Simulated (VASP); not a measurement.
# Unstable phonons of CsPbBr₃

CsPbBr₃ (space group Pm3̄m, No. 221), a = 5.761 Å. The plot shows phonons computed with LDA in VASP by finite displacements in a 2 × 2 × 2 supercell (a plane-wave cutoff of 350 eV and 2 × 2 × 2 k-points in the supercell).

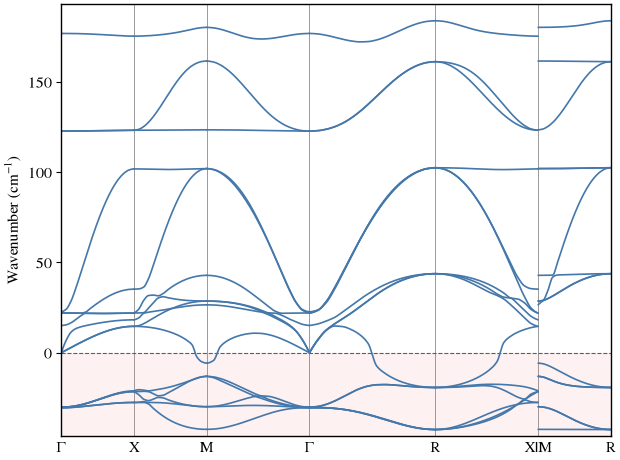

What lies below zero in the plot are imaginary frequencies. Six branches dip below zero; the softest mode has 42.5i cm⁻¹, at M and R. A static lattice of this kind isn't a minimum of the energy with LDA: displacing the atoms along the softest mode lowers it. Vibrations at finite temperature, which this calculation leaves out, can still hold such a structure together.

Run time: 40 min on 4 MPI ranks of AMD EPYC 7R43 (Zen 3), shared host (VASP, finite displacements, LDA, CsPbBr3, 40 atoms, k-mesh 2×2×2, cutoff 350 eV).
